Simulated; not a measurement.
**AlCu: one candidate structure**

Where does AlCu go from the start given, structure listed in a database for this formula (Pm-3m, No. 221)?

Method: DFT r2SCAN, scalar-relativistic, plane waves, PAW.

### 1 The system as given

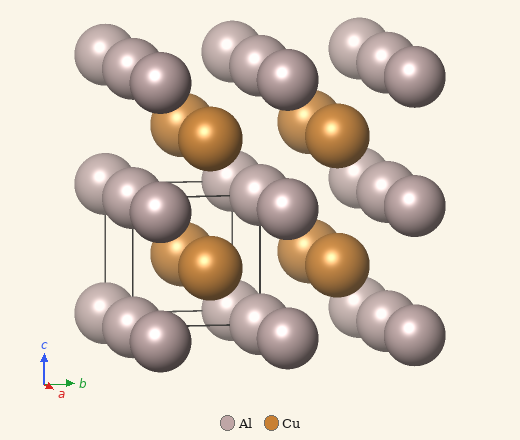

Start, viewed slightly off an axis; aluminium light grey, copper orange. 2×2×2 cells are drawn. Atoms on the faces are drawn again on the opposite ones.

Structure file:

```cif
data_structure
_symmetry_space_group_name_H-M 'P 1'
_symmetry_Int_Tables_number 1
_cell_length_a 2.9975
_cell_length_b 2.9975
_cell_length_c 2.9975
_cell_angle_alpha 90.000
_cell_angle_beta 90.000
_cell_angle_gamma 90.000
_cell_volume 26.93
loop_
_atom_site_label
_atom_site_type_symbol
_atom_site_fract_x
_atom_site_fract_y
_atom_site_fract_z
_atom_site_occupancy
Al1 Al 0.00000 0.00000 0.00000 1
Cu1 Cu 0.50000 0.50000 0.50000 1
```

### 2 Quick check of gap, pressure and forces

The input, input.yaml:

```yaml
crystal:
  lattice:
    - [2.997509, 0.0, 0.0]
    - [0.0, 2.997509, 0.0]
    - [0.0, 0.0, 2.997509]
  atoms:
    - { symbol: Al, position: [0.0, 0.0, 0.0] }
    - { symbol: Cu, position: [0.5, 0.5, 0.5] }
basis:
  ecutwfc: 500
kpoints:
  mp_grid: { grid: [6, 6, 6] }
hamiltonian:
  xc: r2scan
scf:
  occupations: { method: gaussian, width: 0.1 }
  lower_state_search: "off"
output:
  forces: true
  stress: true
  eigenvalues: true
```

On the command line:

```sh
> dft run input.yaml --threads 1 --pin off --max-ram 2560MiB --backend cpu --events-out ev --progress --plain --runs-dir out
```

Log, cut to the lines that bear on the results:

```text
[...]
SCF converged after 8 iterations
Free energy (F): -7171.969325 eV
[...]
E sigma→0 (E₀):  -7171.965509 eV
Entropy (-TS):   -0.007632 eV (-3.816 meV/atom)
Fermi energy:    13.077469 eV
[...]
--- Forces (eV/Å), atoms counted from 1 ---
  atom   1  Al    -0.00000000     0.00000000     0.00000000
  atom   2  Cu     0.00000000    -0.00000000     0.00000000
[...]
--- Stress (GPa, compression-positive) ---
       -4.835009      -0.000000       0.000000
        0.000000      -4.835009       0.000000
        0.000000       0.000000      -4.835009
  P = ⅓ Tr σ = -4.8350 GPa (-48.350 kbar)
--- Band table (eV; the first three rows and the last of 20) ---
  k-point 0: bands = ["-104.8933", "-60.6997", "-60.6997", "-60.6997", "0.8686", "7.9343", "7.9343", "9.0430", "9.0430", "9.0430", "17.0999", "17.0999", "17.0999", "19.4851", "19.4851"]
[...]
```

Run time: 2.4 s. Hardware: 1 thread of Intel Xeon Platinum 8488C (Sapphire Rapids), shared host; peak memory 0.38 GiB.

Read-out: pressure -4.8 GPa, largest force 0.00 eV/Å, gap on this mesh none (metal). With stress or forces this large, a rough relaxation on a coarse mesh goes ahead of the careful one.

### 3 Rough relaxation on the coarse mesh

Edit input.yaml of step 2 so:

```diff
@@ -21 +21,6 @@
   eigenvalues: true
+relax:
+  adjacent_minimum: "off"
+  f_tol: 0.04
+  max_steps: 70
+  cell: { stress_tol: 0.4 }
```

On the command line:

```sh
> dft run input.yaml --threads 1 --pin off --max-ram 2560MiB --backend cpu --events-out ev --progress --plain --runs-dir out
```

Log, cut to the lines that bear on the results:

```text
Warning: RAYON_NUM_THREADS=1 ignored (pool sized by the plan → 1); use --threads N
[...]
Pseudopotentials: kind: paw
Pseudopotential: Al, paw, valence charge 3, recommended cutoff 500 eV (meta_gga), Al.paw
Pseudopotential: Cu, paw, valence charge 19, recommended cutoff 500 eV (meta_gga), Cu.paw
Functional definition: r2SCAN
[...]
Crystal: 2 atoms, lattice volume = 26.933 Å³
Basis set: ecut = 500 eV, 691 PW (Γ), exchange–correlation on 96×96×96 points (64 copies of the dense FFT grid, shifted against one another)
Bands: 15, of which v1, the nominal top of the filled ones, is band 11 counted from 1 (10 counted from 0)
Symmetry: 48 space group operations
Space group: Pm-3m (ITA 221), of the structure as read, at distance tolerance 3.0e-5 Å
k-points: 20 of 216
[...]
--- Stress (GPa, compression-positive) ---
        0.156592       0.000000      -0.000000
        0.000000       0.156592      -0.000000
       -0.000000      -0.000000       0.156592
  P = ⅓ Tr σ = 0.1566 GPa (1.566 kbar)
--- Band table (eV; the first three rows and the last of 20) ---
  k-point 0: bands = ["-104.3341", "-60.1380", "-60.1380", "-60.1380", "1.2387", "8.4233", "8.4233", "9.6190", "9.6190", "9.6190", "17.9659", "17.9659", "17.9659", "20.2981", "20.2981"]
[...]
--- Relaxed structure (3 steps of the walk, 3 accepted, 1 SCFs on fresh bases) ---
  F+E_penalty+E_count = -7171.98738451 eV   max|allowed force component| = 8.480e-30 eV/Å   (the final SCF, on the basis selected at the relaxed cell)
  cell:  # Å, volume = 25.7550 Å³
    - [2.953162620421017, 1.1234591342258874e-34, 9.62964972193618e-34]
    - [-1.9419793605904626e-33, 2.9531626204210175, 0.0]
    - [9.62964972193618e-34, 0.0, 2.953162620421017]
  atoms:
    - { symbol: Al, position: [1.0348034111720752e-47, -1.673203504482405e-36, 8.031376821500327e-36] }
    - { symbol: Cu, position: [0.5, 0.5000000000000001, 0.5] }
```

Run time: 7.7 s. Hardware: 1 thread of Intel Xeon Platinum 8488C (Sapphire Rapids), shared host; peak memory 0.39 GiB.

Relaxation path:

| step | energy from step 1 (eV/cell) | largest force component (eV/Å) | pressure (GPa) | volume (Å³) |
| --- | --- | --- | --- | --- |
| 1 | 0.0000 | 0.0000 | -4.84 | 26.93 |
| 2 | -0.0163 | 0.0000 | -1.67 | 26.15 |
| 3 | -0.0183 | 0.0000 | 0.17 | 25.76 |
| 4 | -0.0181 | 0.0000 | 0.16 | 25.76 |

Step 1 is the start. Step 4 repeats the geometry before it on a plane-wave basis chosen anew for that cell, so its energy need not be comparable with the rows above.

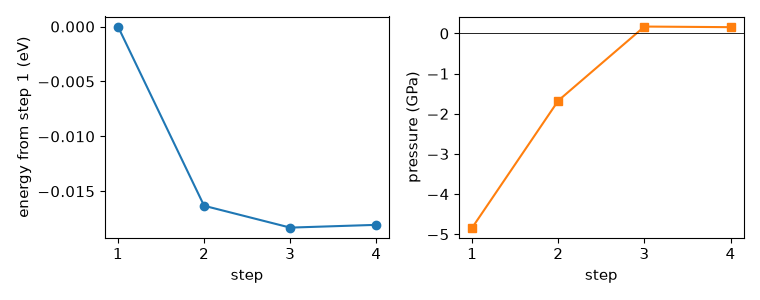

Energy and pressure along the relaxation.

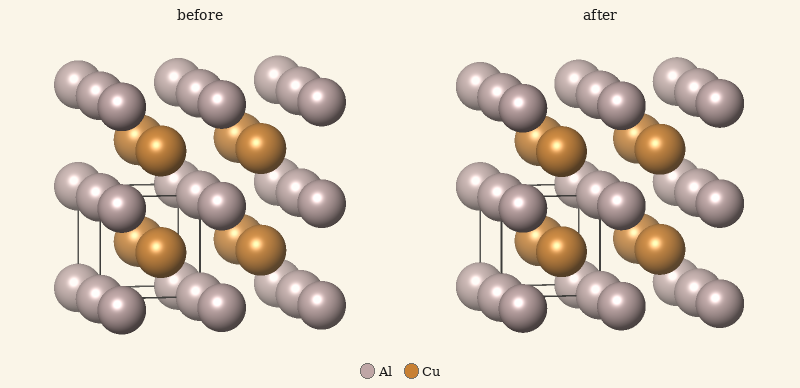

Before and after, at one scale. The change is too small to see at this scale.

|  | before | after | change |
| --- | --- | --- | --- |
| a (Å) | 2.998 | 2.953 | -1.5 % |
| b (Å) | 2.998 | 2.953 | -1.5 % |
| c (Å) | 2.998 | 2.953 | -1.5 % |
| volume (Å³/atom) | 13.47 | 12.88 | -4.4 % |
| shortest distance (Å) | 2.596 | 2.558 | -1.5 % |
| space group (0.01 Å) | Pm-3m | Pm-3m | same |

The run keeps the 48 symmetry operations of the start, so it could not have lowered the symmetry.

### 4 Relaxing cell and atoms

The input, input.yaml:

```yaml
crystal:
  lattice:
    - [2.9531626204, 0.0, 0.0]
    - [0.0, 2.9531626204, 0.0]
    - [0.0, 0.0, 2.9531626204]
  atoms:
    - { symbol: Al, position: [0.0, 0.0, 0.0] }
    - { symbol: Cu, position: [0.5, 0.5, 0.5] }
basis:
  ecutwfc: 500
kpoints:
  mp_grid: { grid: [18, 18, 18] }
hamiltonian:
  xc: r2scan
scf:
  occupations: { method: gaussian, width: 0.1 }
output:
  forces: true
  stress: true
  eigenvalues: true
relax:
  adjacent_minimum: "off"
  f_tol: 0.01
  max_steps: 80
  cell: { stress_tol: 0.05 }
```

On the command line:

```sh
> dft run input.yaml --threads 1 --pin off --max-ram 2560MiB --backend cpu --events-out ev --progress --plain --runs-dir out
```

Log:

```text
Warning: RAYON_NUM_THREADS=1 ignored (pool sized by the plan → 1); use --threads N
Engine: dft, x86_64-unknown-linux-gnu
Pseudopotentials: kind: paw
Pseudopotential: Al, paw, valence charge 3, recommended cutoff 500 eV (meta_gga), Al.paw
Pseudopotential: Cu, paw, valence charge 19, recommended cutoff 500 eV (meta_gga), Cu.paw
Functional definition: r2SCAN
  parameter k0 = 0.174
  parameter k1 = 0.065
  parameter a1 = 4.9479
  exchange = r2scan_x(k0 = k0, k1 = k1, a1 = a1)
  correlation = r2scan_c
Crystal: 2 atoms, lattice volume = 25.755 Å³
Basis set: ecut = 500 eV, 619 PW (Γ), exchange–correlation on 96×96×96 points (64 copies of the dense FFT grid, shifted against one another)
Bands: 15, of which v1, the nominal top of the filled ones, is band 11 counted from 1 (10 counted from 0)
Symmetry: 48 space group operations
Space group: Pm-3m (ITA 221), of the structure as read, at distance tolerance 3.0e-5 Å
k-points: 220 of 5832
Non-local potential: Al, projectors of the file, l = 0: 2, l = 1: 2, l = 2: 1
Non-local potential: Cu, projectors of the file, l = 0: 3, l = 1: 2, l = 2: 3, l = 3: 1
PAW form: soft (Blöchl's): semilocal exchange-correlation on the pseudo side does not see the compensation charge
PAW frozen core: Al, regenerated for the run's functional (the file was generated under x = pbe(κ = 0.804, μ = 0.2195149727645171), c = pbe(β = 0.06672455060314922))
PAW frozen core: Cu, regenerated for the run's functional (the file was generated under x = pbe(κ = 0.804, μ = 0.2195149727645171), c = pbe(β = 0.06672455060314922))
PAW one-centre angular grid: Al, 302 points (default); XC on 160 Gauss nodes
PAW one-centre angular grid: Cu, 590 points (default); XC on 160 Gauss nodes
Initial density: superposition of atomic densities (neutral atoms: chi_scale 0, normalization atom), corrected by the library's trained network
Initial wavefunctions: pseudopotential atomic-orbital guess
Functional: x = r2scan, c = r2scan; τ floored in thin density (d = 2e-4 eV/Å³)
SCF iter   1: F=—  HF=-7171.994430 eV  |F-HF|=—  |Δ(HF+E_count)|=         —  Δρ=2.51e-2  dr2=1.12e-1  dr2_τ=6.98e-3  ethr=1.77e-3  ⟨swp⟩=4.2  Hψ=14822  notcnv=0
preconditioner: auto → none  [metal: Δε(μ)=0.029 eV  Ē_g=10.795 eV  σ=0.100 eV  W_gap=0.16  n_scr=6 (ndim 8)  ℏωp=27.4 eV  f_vac=0.000  D(μ)=0.47/eV (n_scr^D=0)  sad-step TF]
SCF iter   2: F=—  HF=-7172.000328 eV  |F-HF|=—  |Δ(HF+E_count)|=   5.90e-3  Δρ=1.45e-2  dr2=2.55e-2  dr2_τ=6.52e-4  ethr=5.08e-4  ⟨swp⟩=2.0  Hψ=7227  notcnv=0  defer=23
SCF iter   3: F=—  HF=-7171.987255 eV  |F-HF|=—  |Δ(HF+E_count)|=   1.31e-2  Δρ=2.47e-3  dr2=1.98e-3  dr2_τ=1.26e-5  ethr=1.16e-4  ⟨swp⟩=2.1  Hψ=5661  notcnv=0  defer=23
SCF iter   4: F=—  HF=-7171.986505 eV  |F-HF|=—  |Δ(HF+E_count)|=   7.50e-4  Δρ=9.14e-4  dr2=1.50e-4  dr2_τ=1.12e-6  ethr=9.02e-6  ⟨swp⟩=2.0  Hψ=4908  notcnv=0  defer=23
SCF iter   5: F=—  HF=-7171.986534 eV  |F-HF|=—  |Δ(HF+E_count)|=   2.91e-5  Δρ=1.63e-4  dr2=6.47e-6  dr2_τ=1.58e-7  ethr=6.82e-7  ⟨swp⟩=2.2  Hψ=4503  notcnv=0  defer=23
SCF iter   6: F=—  HF=-7171.986519 eV  |F-HF|=—  |Δ(HF+E_count)|=   1.52e-5  Δρ=6.98e-5  dr2=1.46e-6  dr2_τ=1.62e-8  ethr=2.94e-8  ⟨swp⟩=2.2  Hψ=4871  notcnv=0  defer=23
SCF iter   7: F=-7171.986519 eV  HF=-7171.986519 eV  |F-HF|=5.78e-8  |Δ(HF+E_count)|=   1.37e-7  Δρ=2.02e-5  dr2=8.46e-8  dr2_τ=3.15e-10  ethr=4.55e-10  ⟨swp⟩=3.1  Hψ=11810  notcnv=0
SCF 1 converged in 7 iterations: F = -7171.986519 eV  dr2 = 8.46e-8
relax step   1: F+E_penalty+E_count = -7171.98651891 eV  Δ(F+E_penalty+E_count) = +0.000e0 eV  max|allowed force component| = 1.686e-29 eV/Å  Δτ_max = 0.0000 Å  P = +0.455 GPa  Ω = 25.755 Å³  (7 SCF iters, dr2 threshold 1.00e-7 eV, accepted)
Crystal: 2 atoms, lattice volume = 25.814 Å³
Basis set: ecut = 500 eV, 691 PW (Γ), exchange–correlation on 96×96×96 points (64 copies of the dense FFT grid, shifted against one another)
Initial density: handed on by an earlier stage of this run
Initial wavefunctions: those handed on with the density
iter 1 solved again at ethr=7.96e-7 eV; its pass at ethr=3.10e-3 eV (dr2=1.75e-4 eV) is discarded
SCF iter   1: F=—  HF=-7171.986564 eV  |F-HF|=—  |Δ(HF+E_count)|=         —  Δρ=9.82e-4  dr2=1.70e-4  dr2_τ=5.64e-5  ethr=7.96e-7  ⟨swp⟩=1.0  Hψ=16092  notcnv=0
preconditioner: auto → none  [metal: Δε(μ)=0.020 eV  Ē_g=10.597 eV  σ=0.100 eV  W_gap=0.11  n_scr=6 (ndim 8)  ℏωp=27.3 eV  f_vac=0.000  D(μ)=0.46/eV (n_scr^D=0)]
SCF iter   2: F=—  HF=-7171.986707 eV  |F-HF|=—  |Δ(HF+E_count)|=   1.42e-4  Δρ=1.65e-3  dr2=4.22e-4  dr2_τ=1.65e-6  ethr=7.72e-7  ⟨swp⟩=2.0  Hψ=5589  notcnv=0  recentre
SCF iter   3: F=—  HF=-7171.986614 eV  |F-HF|=—  |Δ(HF+E_count)|=   9.28e-5  Δρ=7.94e-5  dr2=1.98e-6  dr2_τ=3.62e-8  ethr=7.72e-7  ⟨swp⟩=2.1  Hψ=4735  notcnv=0
SCF iter   4: F=-7171.986614 eV  HF=-7171.986614 eV  |F-HF|=5.92e-8  |Δ(HF+E_count)|=   5.15e-7  Δρ=1.55e-5  dr2=4.85e-8  dr2_τ=1.23e-8  ethr=9.09e-10  ⟨swp⟩=2.8  Hψ=12564  notcnv=0
SCF 2 converged in 4 iterations: F = -7171.986614 eV  dr2 = 4.85e-8
relax step   2: F+E_penalty+E_count = -7171.98661364 eV  Δ(F+E_penalty+E_count) = -9.473e-5 eV  max|allowed force component| = 6.245e-30 eV/Å  Δτ_max = 0.0000 Å  P = +0.144 GPa  Ω = 25.814 Å³  energy of the carried Pulay correction = -1.464e-5 eV  (4 SCF iters, dr2 threshold 2.00e-7 eV, accepted)
Crystal: 2 atoms, lattice volume = 25.841 Å³
iter 1 solved again at ethr=1.63e-7 eV; its pass at ethr=3.10e-3 eV (dr2=3.58e-5 eV) is discarded
SCF iter   1: F=—  HF=-7171.986608 eV  |F-HF|=—  |Δ(HF+E_count)|=         —  Δρ=4.42e-4  dr2=3.47e-5  dr2_τ=1.26e-5  ethr=1.63e-7  ⟨swp⟩=1.0  Hψ=16076  notcnv=0
preconditioner: auto → none  [metal: Δε(μ)=0.020 eV  Ē_g=10.585 eV  σ=0.100 eV  W_gap=0.11  n_scr=6 (ndim 8)  ℏωp=27.3 eV  f_vac=0.000  D(μ)=0.46/eV (n_scr^D=0)]
SCF iter   2: F=—  HF=-7171.986639 eV  |F-HF|=—  |Δ(HF+E_count)|=   3.06e-5  Δρ=7.71e-4  dr2=9.18e-5  dr2_τ=3.58e-7  ethr=1.58e-7  ⟨swp⟩=2.0  Hψ=5694  notcnv=0  recentre
SCF iter   3: F=—  HF=-7171.986619 eV  |F-HF|=—  |Δ(HF+E_count)|=   1.98e-5  Δρ=4.16e-5  dr2=1.84e-7  dr2_τ=4.15e-9  ethr=1.58e-7  ⟨swp⟩=2.1  Hψ=4744  notcnv=0
SCF iter   4: F=—  HF=-7171.986619 eV  |F-HF|=—  |Δ(HF+E_count)|=   5.87e-8  Δρ=1.95e-5  dr2=4.77e-8  dr2_τ=2.33e-9  ethr=2.35e-10  ⟨swp⟩=5.0  Hψ=14524  notcnv=0
SCF iter   5: F=-7171.986619 eV  HF=-7171.986619 eV  |F-HF|=2.21e-8  |Δ(HF+E_count)|=   3.75e-8  Δρ=1.96e-5  dr2=4.49e-8  dr2_τ=1.33e-10  ethr=2.17e-10  ⟨swp⟩=3.4  Hψ=9180  notcnv=0
SCF 3 converged in 5 iterations: F = -7171.986619 eV  dr2 = 4.49e-8
relax step   3: F+E_penalty+E_count = -7171.98661904 eV  Δ(F+E_penalty+E_count) = -5.400e-6 eV  max|allowed force component| = 8.431e-30 eV/Å  Δτ_max = 0.0000 Å  P = -0.000 GPa  Ω = 25.841 Å³  energy of the carried Pulay correction = -2.143e-5 eV  (5 SCF iters, dr2 threshold 5.18e-8 eV, accepted)
Initial wavefunctions: pseudopotential atomic-orbital guess (no wavefunctions were taken with the density)
iter 1 solved again at ethr=1.94e-9 eV; its pass at ethr=3.10e-3 eV (dr2=4.27e-7 eV) is discarded
SCF iter   1: F=—  HF=-7171.986627 eV  |F-HF|=—  |Δ(HF+E_count)|=         —  Δρ=1.26e-4  dr2=9.55e-8  dr2_τ=2.36e-9  ethr=1.94e-9  ⟨swp⟩=3.6  Hψ=25705  notcnv=0
preconditioner: auto → none  [metal: Δε(μ)=0.020 eV  Ē_g=10.582 eV  σ=0.100 eV  W_gap=0.11  n_scr=6 (ndim 8)  ℏωp=27.3 eV  f_vac=0.000  D(μ)=0.46/eV (n_scr^D=0)]
SCF iter   2: F=—  HF=-7171.986636 eV  |F-HF|=—  |Δ(HF+E_count)|=   8.44e-6  Δρ=6.47e-5  dr2=6.92e-8  dr2_τ=1.38e-7  ethr=4.34e-10  ⟨swp⟩=2.0  Hψ=4837  notcnv=0
SCF iter   3: F=—  HF=-7171.986637 eV  |F-HF|=—  |Δ(HF+E_count)|=   1.50e-6  Δρ=4.60e-5  dr2=6.46e-8  dr2_τ=6.15e-8  ethr=3.14e-10  ⟨swp⟩=2.1  Hψ=4859  notcnv=0
SCF iter   4: F=—  HF=-7171.986638 eV  |F-HF|=—  |Δ(HF+E_count)|=   1.20e-6  Δρ=3.52e-6  dr2=4.76e-10  dr2_τ=3.78e-10  ethr=2.94e-10  ⟨swp⟩=2.0  Hψ=4837  notcnv=0
SCF iter   5: F=—  HF=-7171.986638 eV  |F-HF|=—  |Δ(HF+E_count)|=   7.97e-9  Δρ=4.43e-7  dr2=3.16e-11  dr2_τ=2.43e-12  ethr=2.16e-12  ⟨swp⟩=2.0  Hψ=4882  notcnv=0
SCF iter   6: F=-7171.986638 eV  HF=-7171.986638 eV  |F-HF|=2.73e-12  |Δ(HF+E_count)|=  4.27e-11  Δρ=1.98e-7  dr2=4.92e-12  dr2_τ=3.84e-13  ethr=1.00e-12  ⟨swp⟩=5.0  Hψ=12947  notcnv=0
SCF 4 converged in 6 iterations: F = -7171.986638 eV  dr2 = 4.92e-12
relax step   4: F+E_penalty+E_count = -7171.98663831 eV  Δ(F+E_penalty+E_count) = -1.927e-5 eV  max|allowed force component| = 5.916e-30 eV/Å  Δτ_max = 0.0000 Å  P = +0.001 GPa  Ω = 25.841 Å³  stress off target by 1.28e-3 GPa  SCF on the basis re-selected at this cell (its energy is not comparable with the rows above)  (6 SCF iters)
basis re-selected at this cell: Δ(F+E_penalty+E_count) = -1.927e-5 eV, ΔP = +0.001 GPa vs the last step (what re-selecting the basis moved, of the pressure what is left beyond the Pulay correction that the steps carried, after the strain that the cell walked since its last selection, with what the two solves' SCF thresholds leave and, on support functions, any second-order correction that the steps lacked; it is no measure of the basis error at this ecutwfc). This SCF's stress stands 1.28e-3 GPa from its target on what of the cell is left free (relax.cell.stress_tol is 5.00e-2 GPa) and its largest allowed force component is 5.92e-30 eV/Å (relax.f_tol is 1.00e-2 eV/Å): within both
SCF converged after 6 iterations
Free energy (F): -7171.986638 eV
Harris-Foulkes:  -7171.986638 eV  (|F-HF|=2.73e-12)
Internal energy: -7171.984336 eV  (E = F + TS)
E sigma→0 (E₀):  -7171.985487 eV
Entropy (-TS):   -0.002302 eV (-1.151 meV/atom)
Fermi energy:    13.719126 eV
--- Per-component energies (eV) ---
  E_band       = -447.322297
  E_kinetic    = 324.549202
  E_local      = -5159.467141  (includes V_loc(G=0)·N_el)
  E_nonlocal   = 400.991755
  E_hartree    = 2311.754360
  E_xc         = -121.964647
  E_vxc        = -158.518861  (∫ρ·V_xc dr)
  E_paw        = -2148.276293  (= ΣΔE_a)
  E_vpaw       = -489.088985  (= ΣTr[D̂ρ^β])
  E_aug_tail   = 0.000146  (compensation charges beyond the density's cutoff)
  E_vtau       = 10.703074  (kinetic-family band-sum trace: ∫τ·v_τ [+ j·A + Jᵃ·Aᵃ] dr)
  E_ewald      = -2779.210502
  E_core_change = -0.361216  (= ΣΔE_core)
  E_smearing   = -0.002302  (= −TS)
  E_closure    = -0.000000  (closes the sum)
  Σ components = -7171.986638   (vs F -7171.986638, Δ=0.00e0)
--- Forces (eV/Å), atoms counted from 1 ---
  atom   1  Al    -0.00000000     0.00000000    -0.00000000
  atom   2  Cu     0.00000000     0.00000000     0.00000000
  max |Σ_I F_I| component: 1.34e-29 eV/Å
--- Stress (GPa, compression-positive) ---
        0.001285       0.000000      -0.000000
        0.000000       0.001285       0.000000
       -0.000000       0.000000       0.001285
  P = ⅓ Tr σ = 0.0013 GPa (0.013 kbar)
--- Band table (eV; the first three rows and the last of 220) ---
  k-point 0: bands = ["-104.3858", "-60.1907", "-60.1907", "-60.1907", "1.2132", "8.3760", "8.3760", "9.5651", "9.5651", "9.5651", "17.9009", "17.9009", "17.9009", "20.2384", "20.2384"]
  k-point 1: bands = ["-104.3858", "-60.1910", "-60.1907", "-60.1907", "1.2699", "8.3782", "8.3851", "9.5488", "9.5488", "9.5669", "17.1276", "17.9695", "17.9695", "20.2580", "20.9328"]
  k-point 2: bands = ["-104.3857", "-60.1919", "-60.1906", "-60.1906", "1.4397", "8.3797", "8.4112", "9.5024", "9.5024", "9.5720", "15.7754", "18.1728", "18.1728", "20.3167", "22.0041"]
  k-point 219: bands = ["-104.3843", "-60.1991", "-60.1991", "-60.1991", "7.7990", "7.7990", "7.7990", "9.9516", "9.9516", "14.3096", "14.3096", "14.3096", "16.0586", "16.0586", "16.0586"]
--- Relaxed structure (3 steps of the walk, 3 accepted, 1 SCFs on fresh bases) ---
  F+E_penalty+E_count = -7171.98663831 eV   max|allowed force component| = 5.916e-30 eV/Å   (the final SCF, on the basis selected at the relaxed cell)
  cell:  # Å, volume = 25.8410 Å³
    - [2.9564465266114706, -2.728087289388365e-34, -2.407412430484045e-35]
    - [-2.728087289388365e-34, 2.9564465266114706, -4.012354050806741e-36]
    - [-2.407412430484045e-35, -4.012354050806741e-36, 2.9564465266114706]
  atoms:
    - { symbol: Al, position: [2.1229116070678475e-37, -2.122911606566618e-38, -5.026911708464872e-88] }
    - { symbol: Cu, position: [0.5, 0.5, 0.5] }
```

Run time: 41 s. Hardware: 1 thread of Intel Xeon Platinum 8488C (Sapphire Rapids), shared host; peak memory 0.49 GiB.

Relaxation path:

| step | E - E(step 1) (eV/cell) | largest force component (eV/Å) | pressure (GPa) | volume (Å³) |
| --- | --- | --- | --- | --- |
| 1 | 0.0000 | 0.0000 | 0.45 | 25.76 |
| 2 | -0.0001 | 0.0000 | 0.14 | 25.81 |
| 3 | -0.0001 | 0.0000 | 0.00 | 25.84 |
| 4 | -0.0001 | 0.0000 | 0.00 | 25.84 |

Step 1 is the start. Step 4 repeats the geometry before it on a plane-wave basis chosen anew for that cell, so its energy need not be comparable with the rows above.

|  | before | after | change |
| --- | --- | --- | --- |
| a (Å) | 2.953 | 2.956 | +0.1 % |
| b (Å) | 2.953 | 2.956 | +0.1 % |
| c (Å) | 2.953 | 2.956 | +0.1 % |
| volume (Å³/atom) | 12.88 | 12.92 | +0.3 % |
| shortest distance (Å) | 2.558 | 2.560 | +0.1 % |
| space group (0.01 Å) | Pm-3m | Pm-3m | same |

Forces and stress were held to the start's 48 operations: a distortion of lower symmetry was not tested.

### 5 Results

Formation energies count from the elements, computed with the same settings in runs not shown here.

```
                          quantity                                                                      value
                              cell  a = 2.956 Å, b = 2.956 Å, c = 2.956 Å, α = 90.00°, β = 90.00°, γ = 90.00°
                       space group                                                            Pm-3m (No. 221)
                            volume                                                              12.92 Å³/atom
                   gap on the mesh                                                               none (metal)
formation energy from the elements                                                             -0.168 eV/atom
```

**Reading.** The space group stayed Pm-3m, and from the first guess the volume went from 13.47 to 12.92 Å³/atom. With -0.17 eV/atom it lies under the elements, which doesn't yet make it stable against other compounds of them.
